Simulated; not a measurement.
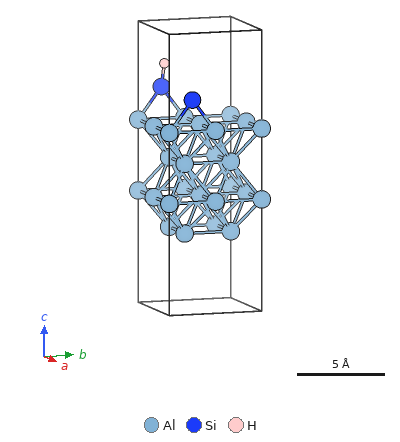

Figure 1. The input geometry (ball-and-stick view of the cell of the calculation, with the vacuum cut short, seen slightly off an axis). An atom can appear more than once, as a periodic image. Near neighbours in the periodic cell (some may lie outside the picture): Al has 8 Al at 2.82 to 2.87 Å; Al has 12 Al at 2.82 to 2.88 Å; Al has 8 Al at 2.82 to 2.87 Å and 1 Si at 2.33 Å; Si has 2 Al at 2.33 Å and 1 H at 1.51 Å; H has 1 Si at 1.51 Å.

**Run report: Al₁₆SiH, geometry relaxation (part 1 of 2)**

System: Al₁₆SiH (slab, 18 atoms in the cell).
Method: DFT PBE+D3(BJ), scalar-relativistic, plane waves, PAW, no spin polarisation.

The structure derives from an entry of the Crystallography Open Database. The input holds or restrains some coordinates. Forces given for the steps count only the free coordinates. It belongs to a series of runs on one base structure; here: SiH put at a bridge Al-Al site.

What the program printed
```
Engine: dft, x86_64-unknown-linux-gnu
Pseudopotentials: kind: paw
Pseudopotential: Al, paw, valence charge 3, recommended cutoff 420 eV (normal), Al.paw
Pseudopotential: Si, paw, valence charge 4, recommended cutoff 420 eV (normal), Si.paw
Pseudopotential: H, paw, valence charge 1, recommended cutoff 420 eV (normal), H.paw
Functional definition: PBE
  parameter kappa = 0.804
  parameter beta = 0.06672455060314922
  exchange = pbe_x(kappa = kappa, mu = beta*pi^2/3)
  correlation = pbe_c(beta = beta)
Crystal: 18 atoms, lattice volume = 837.649 Å³
Basis set: ecut = 420 eV, 16341 PW (Γ), exchange–correlation on 80×80×360 points (8 copies of the dense FFT grid, shifted against one another)
Bands: 45, of which v1, the nominal top of the filled ones, is band 27 counted from 1 (26 counted from 0)
Symmetry: 1 space group operations
Space group: P1 (ITA 1), of the structure as read, at distance tolerance 9.4e-5 Å
k-points: 13 of 25 (time reversal used)
Non-local potential: Al, projectors of the file, l = 0: 2, l = 1: 2, l = 2: 1
Non-local potential: Si, projectors of the file, l = 0: 2, l = 1: 2, l = 2: 2
Non-local potential: H, projectors of the file, l = 0: 2, l = 1: 1
PAW form: soft (Blöchl's): semilocal exchange-correlation on the pseudo side does not see the compensation charge
PAW one-centre angular grid: Al, 110 points (default); XC on 64 Gauss nodes
PAW one-centre angular grid: Si, 110 points (default); XC on 64 Gauss nodes
PAW one-centre angular grid: H, 110 points (default); XC on 64 Gauss nodes
Initial density: superposition of atomic densities (neutral atoms: chi_scale 0, normalization atom), corrected by the library's trained network
Initial wavefunctions: pseudopotential atomic-orbital guess
Functional: x = pbe(κ = 0.804, μ = 0.2195149727645171), c = pbe(β = 0.06672455060314922)
SCF iter   1: F=—  HF=-9251.248648 eV  |F-HF|=—  |Δ(HF+E_count)|=         —  Δρ=1.93e-3  dr2=4.43e-1  ethr=1.77e-3  p=-0.077 e·Å  D=-1.67e-2 V/Å  ΔV_dip=0.44 eV  dr2_dipole=2.34e-1  V_vac-E_F(+/−)=4.57/4.13 eV  ⟨swp⟩=11.5  Hψ=3885  notcnv=0  defer=4
efield: sawtooth ramp at fractional position 0.9803 (placed from the atoms, in the widest stretch of the axis that holds none; the zero of the levels goes with the place), width 0.0400; the density the first Hamiltonian is built on has a dipole p = -0.077 e·Å; the dipole correction subtracts the counter field D = -1.67e-2 V/Å, which shifts the + side's vacuum level by +0.44 eV against the − side's; the planar-averaged density in the ramp window peaks in size at 6.2e-6 e/Å³
preconditioner: auto → LDOS  [metal: Δε(μ)=0.091 eV  Ē_g=6.477 eV  σ=0.100 eV  W_gap=0.45  n_scr=78 (ndim 8)  ℏωp=9.3 eV  f_vac=0.542  D(μ)=5.70/eV (n_scr^D=8)  β→1.0]
SCF iter   2: F=—  HF=-9251.228240 eV  |F-HF|=—  |Δ(HF+E_count)|=   2.04e-2  Δρ=7.68e-4  dr2=5.95e-2  ethr=8.36e-4  p=0.042 e·Å  D=9.06e-3 V/Å  ΔV_dip=-0.24 eV  dr2_dipole=3.00e-2  V_vac-E_F(+/−)=4.13/4.37 eV  ⟨swp⟩=1.0  Hψ=689  notcnv=0  defer=73
SCF iter   3: F=—  HF=-9251.225485 eV  |F-HF|=—  |Δ(HF+E_count)|=   2.75e-3  Δρ=1.85e-4  dr2=1.76e-3  ethr=1.12e-4  p=0.019 e·Å  D=4.08e-3 V/Å  ΔV_dip=-0.11 eV  dr2_dipole=7.83e-4  V_vac-E_F(+/−)=4.19/4.30 eV  ⟨swp⟩=1.7  Hψ=493  notcnv=0  defer=73
SCF iter   4: F=—  HF=-9251.226496 eV  |F-HF|=—  |Δ(HF+E_count)|=   1.01e-3  Δρ=4.96e-5  dr2=4.15e-5  ethr=3.31e-6  p=0.022 e·Å  D=4.85e-3 V/Å  ΔV_dip=-0.13 eV  dr2_dipole=5.26e-6  V_vac-E_F(+/−)=4.18/4.30 eV  ⟨swp⟩=2.0  Hψ=771  notcnv=0  defer=72
iter 5 did not close the SCF: its close was put off for the readings that it lacked (scf_convergence_deferred on its scf_iter line)
SCF iter   5: F=-9251.226519 eV  HF=-9251.226520 eV  |F-HF|=1.24e-6  |Δ(HF+E_count)|=   2.38e-5  Δρ=1.63e-5  dr2=6.05e-6  ethr=7.82e-8  p=0.022 e·Å  D=4.86e-3 V/Å  ΔV_dip=-0.13 eV  dr2_dipole=7.84e-8  V_vac-E_F(+/−)=4.18/4.30 eV  ⟨swp⟩=2.1  Hψ=807  notcnv=0  defer=72
SCF iter   6: F=-9251.226522 eV  HF=-9251.226522 eV  |F-HF|=2.26e-7  |Δ(HF+E_count)|=   1.68e-6  Δρ=4.54e-6  dr2=4.13e-7  ethr=1.14e-8  p=0.023 e·Å  D=4.87e-3 V/Å  ΔV_dip=-0.13 eV  dr2_dipole=1.61e-9  V_vac-E_F(+/−)=4.17/4.30 eV  ⟨swp⟩=31.2  Hψ=6866  notcnv=0
SCF 1 converged in 6 iterations: F = -9251.226522 eV  dr2 = 4.13e-7
  greatest PAW one-centre occupation: 0.661 electrons in one spin orbital (limit 2), on the Si atom at site 16 (counted from 0), in its partial waves of l = 0
relax step   1: F+E_penalty+E_count = -9251.22652189 eV  Δ(F+E_penalty+E_count) = +0.000e0 eV  max|allowed force component| = 9.160e-1 eV/Å  Δτ_max = 0.0000 Å  (6 SCF iters, dr2 threshold 2.25e-5 eV, accepted)
Initial density: handed on by an earlier stage of this run
Initial wavefunctions: those handed on with the density
iter 1 solved again at ethr=6.27e-4 eV; its pass at ethr=3.10e-3 eV (dr2=3.32e-1 eV) is discarded
SCF iter   1: F=—  HF=-9251.470946 eV  |F-HF|=—  |Δ(HF+E_count)|=         —  Δρ=5.57e-3  dr2=3.37e-1  ethr=6.27e-4  p=0.023 e·Å  D=4.87e-3 V/Å  ΔV_dip=-0.13 eV  dr2_dipole=8.47e-3  V_vac-E_F(+/−)=4.17/4.30 eV  ⟨swp⟩=1.0  Hψ=2581  notcnv=0  defer=106
efield: sawtooth ramp at fractional position 0.9803 (handed on by an earlier solve), width 0.0400; the density the first Hamiltonian is built on has a dipole p = 0.023 e·Å; the dipole correction subtracts the counter field D = 4.87e-3 V/Å, which shifts the + side's vacuum level by -0.13 eV against the − side's; the planar-averaged density in the ramp window peaks in size at 1.5e-7 e/Å³
preconditioner: auto → LDOS  [metal: Δε(μ)=0.011 eV  Ē_g=6.509 eV  σ=0.100 eV  W_gap=0.06  n_scr=78 (ndim 8)  ℏωp=9.3 eV  f_vac=0.549  D(μ)=7.16/eV (n_scr^D=30)  β→1.0]
SCF iter   2: F=—  HF=-9251.408582 eV  |F-HF|=—  |Δ(HF+E_count)|=   6.24e-2  Δρ=1.30e-3  dr2=4.55e-2  ethr=6.27e-4  p=0.023 e·Å  D=4.89e-3 V/Å  ΔV_dip=-0.13 eV  dr2_dipole=3.87e-3  V_vac-E_F(+/−)=4.17/4.30 eV  ⟨swp⟩=2.0  Hψ=859  notcnv=0  defer=106
SCF iter   3: F=—  HF=-9251.405394 eV  |F-HF|=—  |Δ(HF+E_count)|=   3.19e-3  Δρ=4.97e-4  dr2=8.02e-3  ethr=8.58e-5  p=0.021 e·Å  D=4.50e-3 V/Å  ΔV_dip=-0.12 eV  dr2_dipole=3.09e-5  V_vac-E_F(+/−)=4.18/4.30 eV  ⟨swp⟩=2.0  Hψ=906  notcnv=0  defer=118
SCF iter   4: F=—  HF=-9251.403743 eV  |F-HF|=—  |Δ(HF+E_count)|=   1.65e-3  Δρ=1.11e-4  dr2=2.32e-4  ethr=1.51e-5  p=0.018 e·Å  D=3.99e-3 V/Å  ΔV_dip=-0.11 eV  dr2_dipole=1.38e-5  V_vac-E_F(+/−)=4.20/4.30 eV  ⟨swp⟩=2.2  Hψ=808  notcnv=0  defer=118
SCF iter   5: F=-9251.403705 eV  HF=-9251.403716 eV  |F-HF|=1.16e-5  |Δ(HF+E_count)|=   2.65e-5  Δρ=3.45e-5  dr2=2.53e-5  ethr=9.89e-8  p=0.018 e·Å  D=3.95e-3 V/Å  ΔV_dip=-0.10 eV  dr2_dipole=4.24e-7  V_vac-E_F(+/−)=4.20/4.30 eV  ⟨swp⟩=29.3  Hψ=7462  notcnv=0
SCF 2 converged in 5 iterations: F = -9251.403705 eV  dr2 = 2.53e-5
relax step   2: F+E_penalty+E_count = -9251.40370485 eV  Δ(F+E_penalty+E_count) = -1.772e-1 eV  max|allowed force component| = 2.101e-1 eV/Å  Δτ_max = 0.1922 Å  (5 SCF iters, dr2 threshold 5.24e-5 eV, accepted)
[... from here on the SCF iterations and repeated set-up lines of each step are left out, up to the last step ...]
SCF 3 converged in 5 iterations: F = -9251.421434 eV  dr2 = 5.20e-7
relax step   3: F+E_penalty+E_count = -9251.42143413 eV  Δ(F+E_penalty+E_count) = -1.773e-2 eV  max|allowed force component| = 4.858e-2 eV/Å  Δτ_max = 0.0583 Å  (5 SCF iters, dr2 threshold 2.76e-6 eV, accepted)
SCF 4 converged in 6 iterations: F = -9251.429567 eV  dr2 = 6.79e-8
relax step   4: F+E_penalty+E_count = -9251.42956738 eV  Δ(F+E_penalty+E_count) = -8.133e-3 eV  max|allowed force component| = 9.256e-2 eV/Å  Δτ_max = 0.1364 Å  (6 SCF iters, accepted)
SCF 5 converged in 6 iterations: F = -9251.449567 eV  dr2 = 6.15e-8
relax step   5: F+E_penalty+E_count = -9251.44956699 eV  Δ(F+E_penalty+E_count) = -2.000e-2 eV  max|allowed force component| = 2.466e-1 eV/Å  Δτ_max = 0.1295 Å  (6 SCF iters, accepted)
SCF 6 converged in 5 iterations: F = -9251.533836 eV  dr2 = 4.21e-6
relax step   6: F+E_penalty+E_count = -9251.53383644 eV  Δ(F+E_penalty+E_count) = -8.427e-2 eV  max|allowed force component| = 5.239e-1 eV/Å  Δτ_max = 0.2000 Å  (5 SCF iters, dr2 threshold 6.08e-5 eV, accepted)
SCF 7 converged in 5 iterations: F = -9251.698150 eV  dr2 = 3.34e-6
relax step   7: F+E_penalty+E_count = -9251.69814960 eV  Δ(F+E_penalty+E_count) = -1.643e-1 eV  max|allowed force component| = 6.933e-1 eV/Å  Δτ_max = 0.1949 Å  (5 SCF iters, dr2 threshold 1.00e-4 eV, accepted)
SCF 8 converged in 5 iterations: F = -9251.902233 eV  dr2 = 2.73e-6
relax step   8: F+E_penalty+E_count = -9251.90223329 eV  Δ(F+E_penalty+E_count) = -2.041e-1 eV  max|allowed force component| = 5.687e-1 eV/Å  Δτ_max = 0.1929 Å  (5 SCF iters, dr2 threshold 1.00e-4 eV, accepted)
SCF 9 converged in 5 iterations: F = -9252.109414 eV  dr2 = 5.14e-6
relax step   9: F+E_penalty+E_count = -9252.10941365 eV  Δ(F+E_penalty+E_count) = -2.072e-1 eV  max|allowed force component| = 5.575e-1 eV/Å  Δτ_max = 0.1989 Å  (5 SCF iters, dr2 threshold 1.00e-4 eV, accepted)
SCF 10 converged in 5 iterations: F = -9252.243645 eV  dr2 = 2.37e-6
relax step  10: F+E_penalty+E_count = -9252.24364510 eV  Δ(F+E_penalty+E_count) = -1.342e-1 eV  max|allowed force component| = 4.085e-1 eV/Å  Δτ_max = 0.1949 Å  (5 SCF iters, dr2 threshold 1.00e-4 eV, accepted)
SCF 11 converged in 5 iterations: F = -9252.324210 eV  dr2 = 9.00e-7
relax step  11: F+E_penalty+E_count = -9252.32420991 eV  Δ(F+E_penalty+E_count) = -8.056e-2 eV  max|allowed force component| = 2.815e-1 eV/Å  Δτ_max = 0.1993 Å  (5 SCF iters, dr2 threshold 8.96e-5 eV, accepted)
SCF 12 converged in 5 iterations: F = -9252.378854 eV  dr2 = 1.28e-6
relax step  12: F+E_penalty+E_count = -9252.37885362 eV  Δ(F+E_penalty+E_count) = -5.464e-2 eV  max|allowed force component| = 2.004e-1 eV/Å  Δτ_max = 0.2000 Å  (5 SCF iters, dr2 threshold 3.76e-5 eV, accepted)
SCF 13 converged in 5 iterations: F = -9252.418825 eV  dr2 = 1.79e-6
relax step  13: F+E_penalty+E_count = -9252.41882544 eV  Δ(F+E_penalty+E_count) = -3.997e-2 eV  max|allowed force component| = 1.367e-1 eV/Å  Δτ_max = 0.2000 Å  (5 SCF iters, dr2 threshold 1.91e-5 eV, accepted)
SCF 14 converged in 5 iterations: F = -9252.440236 eV  dr2 = 1.34e-6
relax step  14: F+E_penalty+E_count = -9252.44023560 eV  Δ(F+E_penalty+E_count) = -2.141e-2 eV  max|allowed force component| = 7.039e-2 eV/Å  Δτ_max = 0.1935 Å  (5 SCF iters, dr2 threshold 8.70e-6 eV, accepted)
SCF 15 converged in 6 iterations: F = -9252.450801 eV  dr2 = 7.63e-8
relax step  15: F+E_penalty+E_count = -9252.45080062 eV  Δ(F+E_penalty+E_count) = -1.057e-2 eV  max|allowed force component| = 2.002e-2 eV/Å  Δτ_max = 0.1548 Å  (6 SCF iters, dr2 threshold 1.31e-6 eV, accepted)
SCF 16 converged in 3 iterations: F = -9252.450801 eV  dr2 = 5.58e-9
relax step  16: F+E_penalty+E_count = -9252.45080066 eV  Δ(F+E_penalty+E_count) = -4.351e-8 eV  max|allowed force component| = 2.001e-2 eV/Å  Δτ_max = 0.0000 Å  (3 SCF iters, accepted)
SCF iter   1: F=—  HF=-9252.454997 eV  |F-HF|=—  |Δ(HF+E_count)|=         —  Δρ=1.70e-3  dr2=1.89e-2  ethr=3.98e-4  p=0.007 e·Å  D=1.47e-3 V/Å  ΔV_dip=-0.04 eV  dr2_dipole=1.94e-4  V_vac-E_F(+/−)=4.26/4.30 eV  ⟨swp⟩=2.6  Hψ=1266  notcnv=0  defer=128
efield: sawtooth ramp at fractional position 0.9803 (handed on by an earlier solve), width 0.0400; the density the first Hamiltonian is built on has a dipole p = 0.007 e·Å; the dipole correction subtracts the counter field D = 1.47e-3 V/Å, which shifts the + side's vacuum level by -0.04 eV against the − side's; the planar-averaged density in the ramp window peaks in size at 4.0e-7 e/Å³
preconditioner: auto → LDOS  [insulator: Δε(μ)=0.121 eV  Ē_g=6.581 eV  σ=0.100 eV  W_gap=0.57  n_scr=78 (ndim 8)  ℏωp=9.3 eV  f_vac=0.552  D(μ)=5.33/eV (n_scr^D=8)  ε∞_Penn≈3.0  β→1.0]
SCF iter   2: F=—  HF=-9252.452070 eV  |F-HF|=—  |Δ(HF+E_count)|=   2.93e-3  Δρ=3.92e-4  dr2=3.43e-3  ethr=3.56e-5  p=0.007 e·Å  D=1.62e-3 V/Å  ΔV_dip=-0.04 eV  dr2_dipole=1.37e-4  V_vac-E_F(+/−)=4.26/4.31 eV  ⟨swp⟩=2.2  Hψ=1033  notcnv=0  defer=128
SCF iter   3: F=—  HF=-9252.451412 eV  |F-HF|=—  |Δ(HF+E_count)|=   6.59e-4  Δρ=1.11e-4  dr2=2.54e-4  ethr=6.46e-6  p=0.008 e·Å  D=1.63e-3 V/Å  ΔV_dip=-0.04 eV  dr2_dipole=1.77e-6  V_vac-E_F(+/−)=4.26/4.30 eV  ⟨swp⟩=2.0  Hψ=785  notcnv=0  defer=128
SCF iter   4: F=—  HF=-9252.451357 eV  |F-HF|=—  |Δ(HF+E_count)|=   5.51e-5  Δρ=1.39e-5  dr2=1.70e-6  ethr=4.80e-7  p=0.007 e·Å  D=1.60e-3 V/Å  ΔV_dip=-0.04 eV  dr2_dipole=2.95e-8  V_vac-E_F(+/−)=4.26/4.30 eV  ⟨swp⟩=2.1  Hψ=811  notcnv=0  defer=128
SCF iter   5: F=—  HF=-9252.452011 eV  |F-HF|=—  |Δ(HF+E_count)|=   6.55e-4  Δρ=4.85e-6  dr2=4.31e-7  ethr=1.89e-10  p=0.007 e·Å  D=1.60e-3 V/Å  ΔV_dip=-0.04 eV  dr2_dipole=1.31e-8  V_vac-E_F(+/−)=4.26/4.30 eV  ⟨swp⟩=26.9  Hψ=6609  notcnv=0
SCF iter   6: F=-9252.452012 eV  HF=-9252.452012 eV  |F-HF|=8.05e-8  |Δ(HF+E_count)|=   3.73e-7  Δρ=1.45e-6  dr2=2.33e-8  ethr=1.89e-10  p=0.007 e·Å  D=1.60e-3 V/Å  ΔV_dip=-0.04 eV  dr2_dipole=4.02e-12  V_vac-E_F(+/−)=4.26/4.30 eV  ⟨swp⟩=13.0  Hψ=4404  notcnv=0
SCF 17 converged in 6 iterations: F = -9252.452012 eV  dr2 = 2.33e-8
relax step  17: F+E_penalty+E_count = -9252.45201186 eV  Δ(F+E_penalty+E_count) = -1.211e-3 eV  max|allowed force component| = 2.838e-2 eV/Å  Δτ_max = 0.0783 Å  (6 SCF iters, accepted)
```

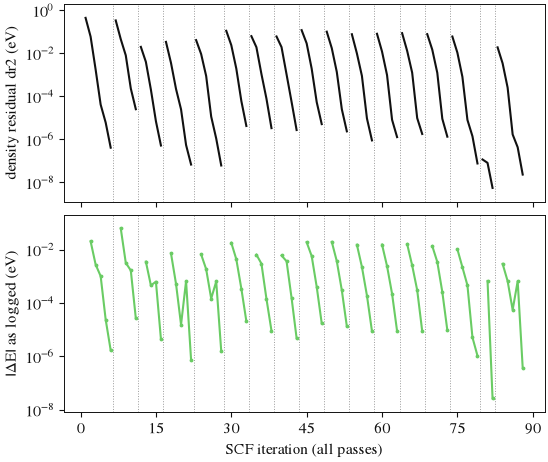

Figure 2. Convergence of the self-consistent field: density residual dr2 and size of the energy change against the SCF iteration. The dotted lines part the SCF passes of the relaxation: geometry steps, rejected trials and re-solves on a re-selected basis. The 17 passes take 3 to 6 iterations each, 88 in all.

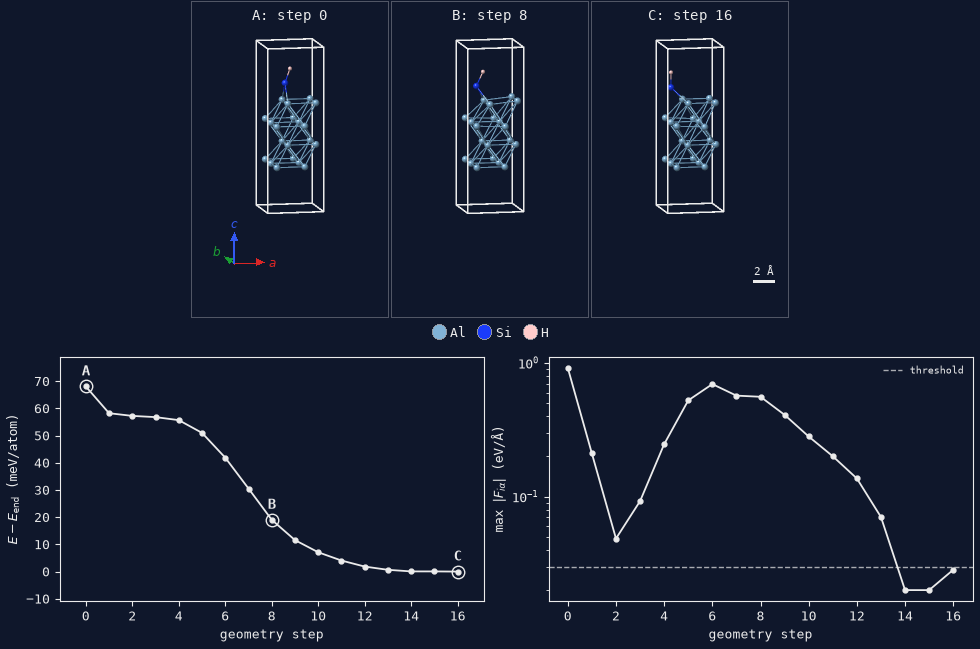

Figure 3. Frames of the restrained relaxation (ball-and-stick view of the cell of the calculation, with the vacuum cut short (origin shifted), seen slightly off an axis) above the curves, on which the letters mark them (the first geometry is step 0 here and step 1 in the log).

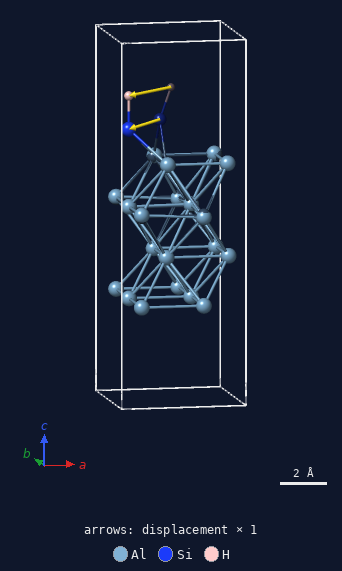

Figure 4. Start (faint) and end (solid) with the displacements as yellow arrows, at true length (ball-and-stick view of the cell of the calculation, with the vacuum cut short (origin shifted), seen slightly off an axis). The atom that moves furthest is H18 (1.94 Å). Largest moves by element: H 1.94 Å, Si 1.47 Å, Al 0.09 Å. The lattice vectors keep their values. Among the contacts that change: Al15–Si17 3.657 → 2.514 Å, Al13–Si17 2.333 → 2.514 Å, Al13–Al14 2.816 → 2.921 Å, Al5–Al11 2.876 → 2.811 Å. New bonds form: Al15–Si17 (3.66 → 2.51 Å), Al16–Si17 (3.66 → 2.51 Å). Among the angles that change: Al13–Si17–H18 139.3° → 124.8°, Al14–Si17–H18 138.3° → 124.8°, Al13–Si17–Al14 74.3° → 71.0°. After 16 geometry steps the energy has fallen by 68.1 meV per atom. Largest force component: 0.92 eV/Å at the start, 0.028 eV/Å at the end. (Atoms are counted from 1 in the order of the input.)

```
WARN: The output density's exchange-correlation potential varies sharply where the density is thin. Do not read a vacuum level from v_tot or v_xc, or from such a field of the output density. On a cell that repeats whose density bears no net charge and no dipole along the vacuum's axis use v_es (v_loc + v_h of the components); under efield.dipole_correction with no amplitude use v_es + v_field, which holds any external_charges[].barrier, or the levels of the report's work_function block, which leave it out; under a non-zero efield.amplitude the vacuum is tilted and has no level; on a cell that repeats and bears such a dipole with no correction it is tilted too, and efield.dipole_correction with no amplitude gives each side of its ramp a level where efield: is served; in a cell that repeats whose density bears a net charge (total_charge, or a fill off its count) it is curved and has none; of a slab under crystal.periodic whose density bears no net charge use v_es, which has a level on each side, short of where the two are joined; of another it falls or rises all the way out and has none; of a slab beside external_charges read slab_vacuum_level instead, which it has where they leave it neutral. The grid or the basis barely resolves most such structure, and the values can differ between equally converged runs; as a rule a tighter scf.convergence.dr2_threshold does not remove it. Where the density itself ripples (under the LDA too) a higher basis.ecutwfc lessens it. The files hold the spikes' plane waves up to the density's cutoff. Files: v_tot_of_output_density and the like, and their columns of v_z.tsv (output.write_potential); v_xc_of_output_density and the like, and their columns of v_comp_z.tsv (output.write_potential_components). Measured: with its Gaussian average of σ = 0.25 Å subtracted twice, the exchange-correlation potential is over 0.1 eV at 26 of the grid points where the equally averaged density (valence and model cores) is under 1e-3 e/Å³, and 0.122 eV at the most among them, at an averaged density of 3.1e-4 e/Å³. The input density's (outcome.potential() and, of a run that writes arrays, v_tot and v_xc) is over 0.1 eV, so measured, at 46 points of its own thin density, 0.125 eV at the most. See output.write_potential in the manual, Limitations
SCF converged after 6 iterations
Free energy (F): -9252.452012 eV
Harris-Foulkes:  -9252.452012 eV  (|F-HF|=8.05e-8)
Internal energy: -9252.425321 eV  (E = F + TS)
E sigma→0 (E₀):  -9252.438666 eV
Entropy (-TS):   -0.026691 eV (-1.483 meV/atom)
Fermi energy:    -0.128910 eV
Dipole field:    D = 0.001595 V/Å  (p = 0.007384 e·Å, saw-weighted, corrected)
Work function:   Φ+ = 4.2621 eV   Φ− = 4.3042 eV
Levels:          The Fermi level and band energies are counted from a zero that moves with the ramp; work functions are not
```

Time and hardware: a run of the PBE+D3(BJ) relaxation behind this (18 atoms in its input) took 6.9 min (wall time) on 4 threads of Intel Xeon Platinum 8259CL (Skylake/Cascade Lake), with a peak memory of 1.5 GiB. The command was `dft run input.yaml --threads 4 --pin off --max-ram 10240MiB --backend cpu --events-out ev --progress --plain --runs-dir out`. The host was shared with other jobs. The program was a development build.
